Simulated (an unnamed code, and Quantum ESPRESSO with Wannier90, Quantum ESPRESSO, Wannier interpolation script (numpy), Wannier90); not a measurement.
# Do two codes agree on the Hall response of In?

Aim: run one cell of In through two programs and see how far the Hall conductivities agree.

Calculated with the unnamed code, and Quantum ESPRESSO with Wannier90; PBE, plane waves, spinors with spin–orbit coupling; Wannier interpolation.

## (1) Starting point

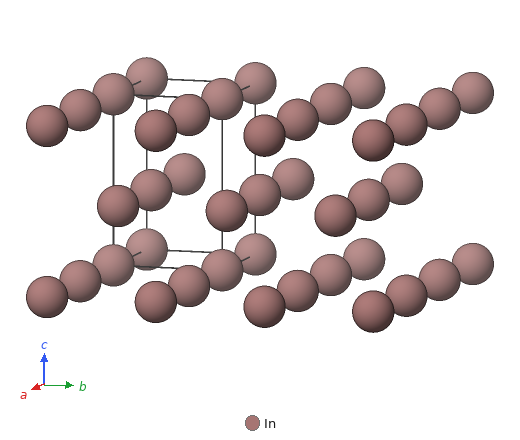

The starting structure, seen slightly off an axis (indium brown). 3×3×1 cells are drawn. This picture shows the conventional cell, with its axes. Some periodic images of atoms are drawn too.

The cell is taken from the Crystallography Open Database. 

## (2) Self-consistent run, the unnamed code

Without spin–orbit coupling the spin Hall conductivity of a non-magnetic crystal vanishes, so the run uses two-component states. It also sets the energy scale for the windows of the Wannier step. A path through the zone is solved too, as a test for the model.

Input file input.yaml:

```yaml
crystal:
  lattice:
    - [-1.62547, 1.62547, 2.4737]
    - [1.62547, -1.62547, 2.4737]
    - [1.62547, 1.62547, -2.4737]
  atoms:
    - { symbol: In, position: [0.0, 0.0, 0.0] }
kpoints:
  mp_grid: { grid: [9, 9, 9] }
  band_path:
    path:
      - [0.0, 0.0, 0.0]
      - [0.0, 0.0, 0.5]
      - [0.25, 0.25, 0.25]
      - [0.0, 0.5, 0.0]
      - [0.0, 0.0, 0.0]
      - [0.5, 0.5, -0.5]
    npoints: 15
scf:
  occupations: { method: fermi_dirac, width: 0.05 }
  n_extra_bands: 7
  max_iter: 120
hamiltonian:
  xc: pbe
  pseudopotentials: { kind: nc_fr }
magnetization:
  noncollinear: true
  spin_orbit: true
basis:
  ecutwfc: 760.0
output:
  write_bands: true
  eigenvalues: true
checkpoint:
  write: ck
```

Command:

```console
$ dft run input.yaml --threads 2 --pin off --max-ram 6144MiB --backend cpu --events-out ev --progress --plain --runs-dir out
```

Numbers of over 12 decimals in the logs are rounded to 6 here.

Log:

```text
Warning: basis.ecutwfc = 760 eV is below the records' recommended 952.398519 eV, and the density's cutoff is lower with it unless basis.ecutrho_ratio is high enough to keep the records' density cutoff: compare with a run at a higher cutoff
scf.n_extra_bands = 7 over 13 filled bands (N_el = 13.0): the run solves 20 bands
Engine: dft, aarch64-unknown-linux-gnu
Pseudopotentials: kind: nc_fr
[...]
k-point 0: bands = [... 9 lower, -3.6211, 1.0086, 1.0086, 20.5292, 20.5292, 21.4025, 21.4025, 21.5236, ... 3 higher]
  k-point 1: bands = [... 9 lower, -3.6317, 1.3870, 1.3870, 18.9916, 18.9916, 19.6226, 19.6226, 20.0368, ... 3 higher]
  k-point 2: bands = [... 9 lower, -3.5916, 2.5366, 2.5366, 16.7250, 16.7250, 17.3022, 17.3022, 17.8647, ... 3 higher]
  k-point 74: bands = [... 9 lower, -3.4245, 7.7584, 7.7584, 8.1016, 8.1016, 13.4788, 13.4788, 15.5406, ... 3 higher]
[key lines of the parts left out:]
SCF converged after 7 iterations
Magnetization: |M| = 0.0000 μB,  M = (+0.0000, +0.0000, +0.0000) μB
Free energy (F): -1807.291277 eV
Fermi energy:    10.615573 eV
```

Elapsed: 10 s, on 2 threads of Arm Neoverse V2, shared host; peak memory 0.39 GiB; 20 s of CPU time.

Read from the output:

```
Fermi energy : 10.62 eV
```

The run, held to time reversal, converged; its Fermi energy lies at 10.62 eV on this program's zero.

The cutoff lies under the one recommended for these potentials, to save time; total energies need not be converged at it.

## (3) Wannier functions

The dense sums are done on a tight-binding model made from this coarse mesh. The frozen window covers the Fermi energy, where the model has to be best; the outer window reaches high to give the trial orbitals states to project on.

Trial orbitals: In 5s and In 5p (8 spinor functions). The windows are counted from the Fermi energy of the run before: outer to 16.0 eV above it, frozen to 1.3 eV.

input.yaml, the sections that differ from step 2:

```yaml
kpoints:
  mp_grid: { grid: [9, 9, 9] }
checkpoint:
  read: ck
  post_process_only: true
output:
  wannier:
    kmesh: [6, 6, 6]
    projections: [{ species: In, l: s, shell: 5 }, { species: In, l: p, shell: 5 }]
    seedname: w
    disentanglement:
      window: [0.86, 26.64]
      frozen_window: [0.86, 11.95]
      conv_tol: 1.0e-07
      mix: 1.0
    minimise: true
    conv_tol: 1.0e-05
    max_iter: 1500
    write_tb: true
# crystal, scf, hamiltonian, magnetization, basis: as in step 2
```

Log:

```text
[...]
Crystal: 1 atoms, lattice volume = 26.144 Å³
Basis set: ecut = 760 eV, 1259 PW (Γ)
Bands: 20, of which v1, the nominal top of the filled ones, is band 13 counted from 1 (12 counted from 0)
Symmetry: 16 space group operations + 16 with time reversal
[...]
k-points: 75 of 729
Projection manifold: j_resolved (fully-relativistic pseudo-atomic orbitals)
[...]
WARN: <dir> 110 periodic images of 110 elements of H(R) lie 4.88e-4 to 1.95e-3 Å beyond their element's nearest image, near the 9.77e-4 Å window within which an element is shared among its images; whether they share it moves the interpolated H(k) by 9.9e-3 eV (Frobenius norm, root mean square over the Brillouin zone); at the model's own mesh points H(k) does not change
[key lines of the parts left out:]
Magnetization: |M| = 0.0000 μB,  M = (+0.0000, +0.0000, +0.0000) μB
Free energy (F): -1807.291277 eV
Fermi energy:    10.615573 eV
```

Elapsed: 29 s, on 2 threads; peak memory 0.57 GiB.

Read from the output:

```
gauge-invariant spread                         : 13.07 Å²
total spread                                   : 17.06 Å²
line searches of the spread                    : 37
subspace iterations                            : 19
mean miss of frozen states between mesh points : 0.03591 eV
```

The run warns that some states missed the solver's threshold; the test on the path below shows whether that reached the model.

## (4) Sums over the zone

The spin Berry curvature peaks sharply where spin–orbit coupling splits states near the Fermi energy, so the sum is repeated on finer meshes, and a temperature smooths the occupation step.

A script picks the subspace from the projections, lowers the spread by a short descent, and takes spin and orbital operators from the orthonormalised projections. Pairs of states closer than 0.02 eV are damped in the spin and orbital sums (the key broadening serves the optics alone). Meshes are rounded to multiples of the Wannier mesh, and the results are averaged over the point group, which imposes its zeros and equalities. The tops of the windows are set anew from the energies on the Wannier mesh. 

Input file berry.in:

```
seed = w
model = projections
fermi_energy = 10.61557
temperature = 300
threads = 2
electrons = 3
meshes = 36 36 36  84 84 84  120 120 120
reduce_mesh = true
outer_window = 0.86 26.61
frozen_window = 0.86 12.01
subspace_iterations = 15
spread_steps = 150
start = atomic
broadening = 0.1
bands_file = bands.tsv
path = 0 0 0  -0 0 0.5  0.25 0.25 0.25  0 0.5 -0  0 0 0  0.5 0.5 -0.5
check_window = 1.39
```

Command:

```console
$ python berry.py berry.in
```

Log:

```text
Wannier interpolation of Berry-phase quantities

 bands 30, functions 8, k-points 216 (6 6 6), neighbours 10
 states in the outer window: 10 to 18; frozen: 2 to 6
 subspace: Omega_I = 12.6674 A^2 after 15 iterations; least singular value of the projections 3.12e-01; spread descent 14 steps; share on the trial orbitals 0.9951
 total spread 19.9054 A^2
   n      centre (A)                     spread (A^2)
   1    0.0000    0.0000    0.0000     1.9853
   2    0.0000    0.0000    0.0000     1.9853
   3    0.0000    0.0000    0.0000     2.7052
   4    0.0000    0.0000    0.0000     2.7052
   5    0.0000    0.0000    0.0000     2.6311
   6    0.0000    0.0000    0.0000     2.6311
[...]
sums are averaged over 32 operations of the point group (16 with time reversal)
 Fermi level of the model for 3 electrons at 300 K: 10.6162 eV (+1 meV from the typed one)

 bands on the path within 1.39 eV of the Fermi level: miss against the run's own, r.m.s. 23.0 meV, largest 61 meV (132 levels)
 model ready after 3 s

 anomalous Hall conductivity at the Fermi level (S/cm)
   mesh            T = 0: yz          zx          xy    |  T: yz          zx          xy       seconds   points summed
   36   36   36          0.0         0.0         0.0  |         0.0         0.0         0.0       2.3     46656
   84   84   84          0.0         0.0         0.0  |         0.0         0.0         0.0       2.6     52704
  120  120  120          0.0         0.0         0.0  |         0.0         0.0         0.0       6.6    138456
 mesh 36 36 36: spin Hall z:xy x:yz y:zx    -112.1    -242.8    -237.7; orbital     818.5    1975.2     906.8; Nernst   0.000   0.000   0.000
 mesh 84 84 84: spin Hall z:xy x:yz y:zx    -120.5    -246.8    -241.4; orbital     781.5    1987.4     875.4; Nernst   0.000   0.000   0.000
 mesh 120 120 120: spin Hall z:xy x:yz y:zx    -120.4    -246.9    -241.6; orbital     783.2    1988.8     876.5; Nernst   0.000   0.000   0.000
 largest part removed by the averaging on the shifted mesh 36 36 36 (noise of model and mesh): ahc 0, shc 3, ohc 32

 at the Fermi level, T = 300 K: states below 3.000, density of states 0.391 /eV a cell
[...]
plasma energies xx yy zz (eV):   10.546   10.546   10.392
[...]
spin Hall conductivity ((hbar/e) S/cm); rows current, columns field
   x         0.0        0.0        0.0
             0.0        0.0     -246.9
             0.0      241.6        0.0
   y         0.0        0.0      246.9
             0.0        0.0        0.0
          -241.6        0.0        0.0
   z         0.0     -120.4        0.0
           120.4        0.0        0.0
             0.0        0.0        0.0
 orbital (atom-centred) Hall conductivity ((hbar/e) S/cm); rows current, columns field
   x         0.0        0.0        0.0
             0.0        0.0     1988.8
             0.0     -876.5        0.0
   y         0.0        0.0    -1988.8
             0.0        0.0        0.0
           876.5        0.0        0.0
   z         0.0      783.2        0.0
          -783.2        0.0        0.0
             0.0        0.0        0.0
[...]
done after 14 s
```

Elapsed: 15 s, on 2 threads; peak memory 0.2 GiB.

The model follows the run's bands within 1.39 eV of the Fermi energy to 23 meV r.m.s. and 61 meV at worst, inside the 50 and 400 meV that were set as limits.

On the meshes from coarse to fine the spin Hall component z:xy at 300 K reads -112, -120 and -120 (hbar/e) S/cm. The last step changes it by under 1 %, so at the Fermi energy the sum has settled for this model.

T = 300 K, mesh [120, 120, 120]; the frozen window ends at +1.4 eV, and values beyond are untested. The spin Hall conductivity by shift of the Fermi energy, zero at the neutral filling; values in (hbar/e) S/cm:

| shift of the Fermi energy (eV) | z:xy | x:yz | y:zx |
| --- | --- | --- | --- |
| -1.4 | 21.7 | -17.5 | -18.8 |
| -1.2 | -0.200 | -28.2 | -29.3 |
| -1.0 | -4.6 | -67.5 | -68.6 |
| -0.8 | -8.1 | -183 | -185 |
| -0.6 | -14.6 | -262 | -266 |
| -0.4 | -27.5 | -267 | -273 |
| -0.2 | -63.5 | -290 | -292 |
| 0.0 | -120 | -247 | -242 |
| 0.2 | -109 | -163 | -153 |
| 0.4 | -72.6 | -112 | -104 |
| 0.6 | -56.6 | -87.1 | -82.7 |
| 0.8 | -47.3 | -73.4 | -71.2 |
| 1.0 | -40.4 | -65.2 | -64.7 |
| 1.2 | -34.1 | -60.0 | -61 |
| 1.4 | -27.5 | -56.6 | -58.8 |

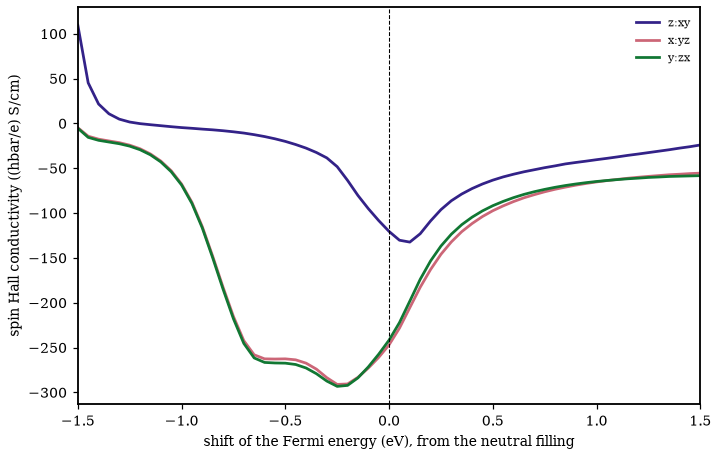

Spin Hall conductivity against shift of the Fermi energy.

## (5) Self-consistent run, Quantum ESPRESSO

The second program starts from the same cell.

Input file scf.in:

```
&control
  calculation = 'scf', prefix = 'w', outdir = './tmp', pseudo_dir = './pseudo'
/
&system
  ibrav = 0, nat = 1, ntyp = 1
  ecutwfc = 48
  occupations = 'smearing', smearing = 'fd', degauss = 0.003675
  nbnd = 21
  noncolin = .true., lspinorb = .true.
/
&electrons
  conv_thr = 1e-09, mixing_beta = 0.2, mixing_mode = 'plain', electron_maxstep = 100
/
CELL_PARAMETERS angstrom
 -1.62547000 1.62547000 2.47370000
 1.62547000 -1.62547000 2.47370000
 1.62547000 1.62547000 -2.47370000
ATOMIC_SPECIES
 In 1.0 In.upf
ATOMIC_POSITIONS crystal
 In 0.00000000 0.00000000 0.00000000
K_POINTS automatic
 9 9 9 0 0 0
```

Command:

```console
$ OMP_NUM_THREADS=1 mpirun -n 2 pw.x -nk 2 -in scf.in > scf.out
```

Log:

```text
[excerpt: banner, timings and solver notes left out]
Program PWSCF v.7.5 starts
     bravais-lattice index     =            0
     lattice parameter (alat)  =       6.3814  a.u.
     unit-cell volume          =     176.4256 (a.u.)^3
     number of atoms/cell      =            1
     number of atomic types    =            1
     number of electrons       =        13.00
     number of Kohn-Sham states=           21
[...]
Called by electrons:
     Called by c_bands:
     Called by *egterg:
     Called by h_psi:
     General routines
     Parallel routines
=------------------------------------------------------------------------------=
   JOB DONE.
=------------------------------------------------------------------------------=
=------------------------------------------------------------------------------=
   JOB DONE.
=------------------------------------------------------------------------------=
[key lines of the parts left out:]
!    total energy              =    -132.77048399 Ry
the Fermi energy is    10.6217 ev
convergence has been achieved in   9 iterations
```

Read from the output:

| Item | Value |
| --- | --- |
| Fermi energy | 10.62 eV |

The run, held to time reversal, converged; its Fermi energy lies at 10.62 eV on this program's zero.

## (6) States on the Wannier mesh

This interface needs every point of a uniform mesh, without symmetry, and many empty states for the outer window.

Input file nscf.in:

```
&control
  calculation = 'nscf', prefix = 'w', outdir = './tmp', pseudo_dir = './pseudo', verbosity = 'low'
/
&system
  ibrav = 0, nat = 1, ntyp = 1
  ecutwfc = 48
  occupations = 'smearing', smearing = 'fd', degauss = 0.003675
  nbnd = 24
  noncolin = .true., lspinorb = .true.
  nosym = .true., noinv = .true.
/
&electrons
  conv_thr = 1e-09, mixing_beta = 0.2, mixing_mode = 'plain', electron_maxstep = 100, diago_full_acc = .true.
/
CELL_PARAMETERS angstrom
 -1.62547000 1.62547000 2.47370000
 1.62547000 -1.62547000 2.47370000
 1.62547000 1.62547000 -2.47370000
ATOMIC_SPECIES
 In 1.0 In.upf
ATOMIC_POSITIONS crystal
 In 0.00000000 0.00000000 0.00000000
K_POINTS crystal
216
 0.0000000000 0.0000000000 0.0000000000 0.00462963
 0.0000000000 0.0000000000 0.1666666667 0.00462963
 0.0000000000 0.0000000000 0.3333333333 0.00462963
 ... (the rest of the uniform mesh)
```

Command:

```console
$ OMP_NUM_THREADS=1 mpirun -n 2 pw.x -nk 2 -in nscf.in > nscf.out
```

Log:

```text
[excerpt: banner, timings and solver notes left out]
[banner, memory and clock lines left out]
     bravais-lattice index     =            0
     lattice parameter (alat)  =       6.3814  a.u.
     unit-cell volume          =     176.4256 (a.u.)^3
     number of atoms/cell      =            1
     number of atomic types    =            1
     number of electrons       =        13.00
     number of Kohn-Sham states=           24
     kinetic-energy cutoff     =      48.0000  Ry
     charge density cutoff     =     192.0000  Ry
[...]
./tmp/w.save/charge-density
     Starting wfcs are   18 randomized atomic wfcs +    6 random wfcs
     Band Structure Calculation
     c_bands:  2 eigenvalues not converged
     c_bands:  2 eigenvalues not converged
     c_bands:  2 eigenvalues not converged
     End of band structure calculation
     Number of k-points >= 100: set verbosity='high' to print the bands.
     the Fermi energy is    10.4468 ev
     (compare with:    10.6217 eV, computed in scf)
     XML data file, pseudopotentials, collected wavefunctions
```

## (7) Overlaps, projections and spin matrices

Overlaps between neighbouring points give spreads and the position operator; the spin matrices serve the spin current.

Input file pw2wan.in:

```
&inputpp
  outdir = './tmp', prefix = 'w', seedname = 'w'
  write_mmn = .true., write_amn = .true., write_spn = .true., spn_formatted = .true.
/
```

Command:

```console
$ OMP_NUM_THREADS=1 mpirun -n 2 pw2wannier90.x -in pw2wan.in > pw2wannier90.out
```

Log:

```text
[excerpt: banner, timings and solver notes left out]
[banner, memory and clock lines left out]
     Reading nscf_save data
     ./tmp/w.save/
     IMPORTANT: XC functional enforced from input :
     Exchange-correlation= PBE
                           (   1   4   3   4   0   0   0)
     Any further DFT definition will be discarded
     Please, verify this is what you really want
     Reading collected, re-writing distributed wavefunctions
      Spin CASE ( non-collinear )
  Wannier mode is: standalone
  -----------------
  *** Reading nnkp
  -----------------
[...]
0.000000    0.000000    0.000000  1  1  1    1.000000
[... cut ...]
  *** Compute  A projections
  Number of local k points =      216
  AMN calculated
  ---------------
  *** Compute  M
  ---------------
  Number of local k points =      216
  MMN calculated
  ------------------
  *** Compute  Spin
  ------------------
  Number of local k points =      216
  SPIN calculated
  *** Orbital terms are not computed
  *** SHC terms are not computed
  ----------------
  *** Write bands
  ----------------
  *** Plot info is not printed
  *** Parity info is not printed
  ------------
  *** Stop pp
  ------------
     Internal routines:
     Internal routines:
```

## (8) Subspace and localisation

Wannier90 first disentangles the subspace, then fixes the gauge.

Input file w.win:

```
num_wann = 8
num_bands = 14
exclude_bands = 1-10
dis_win_max = 23.77
dis_froz_max = 12.02
dis_num_iter = 200
dis_conv_tol = 1e-7
dis_mix_ratio = 0.8
num_iter = 200
conv_tol = 1e-6
conv_window = 4
num_print_cycles = 50
guiding_centres = true
spinors = true
spn_formatted = true
write_u_matrices = true
begin projections
f=0.000000,0.000000,0.000000:s;p
end projections
begin unit_cell_cart
ang
 -1.62547000 1.62547000 2.47370000
 1.62547000 -1.62547000 2.47370000
 1.62547000 1.62547000 -2.47370000
end unit_cell_cart
begin atoms_frac
In 0.00000000 0.00000000 0.00000000
end atoms_frac
mp_grid = 6 6 6
begin kpoints
 0.0000000000 0.0000000000 0.0000000000
 0.0000000000 0.0000000000 0.1666666667
 0.0000000000 0.0000000000 0.3333333333
 ... (the rest of the uniform mesh)
end kpoints
```

Command:

```console
$ OMP_NUM_THREADS=1 mpirun -n 2 wannier90.x w > wannier90.out
```

Log:

```text
[excerpt: banners, tables of k-points and intermediate centres left out]
                                    SYSTEM
                                    ------
                              Lattice Vectors (Ang)
                    a_1    -1.625470   1.625470   2.473700
                    a_2     1.625470  -1.625470   2.473700
                    a_3     1.625470   1.625470  -2.473700
                   Unit Cell Volume:      26.14357  (Ang^3)
                        Reciprocal-Space Vectors (Ang^-1)
                    b_1    -0.000000   1.932729   1.269997
[...]
 All done: wannier90 exiting
```

This step gave:

* gauge-invariant spread: 13.84 Å²
* diagonal spread: 3.64e-4 Å²
* off-diagonal spread: 7.373 Å²
* total spread: 21.21 Å²

Interpolated by postw90 (geninterp) along a path through the zone, the model misses the run's bands near the Fermi energy by 29 meV r.m.s. (58 meV at most).

(Part 1 of 2 ends here.)

[Logs and program files are shortened in this print: banners, set-up blocks, solver, clock and traceback lines can be left out without a mark of their own.]

[Logs are printed without paths, hosts, clocks, repeated set-up lines and the standing remarks that a program may print on its own settings, such as how far it seeks lower states.]

[Hosts, paths, dates, database ids (printed as entryN), source tags and the programs' standing remarks are cut or masked in the printed files.]

[Where a cell is said to come from a database of computed structures, the database is the Materials Project.]

[Lattice constants of own cells that a recipe calls measured were typed without a cited source.]
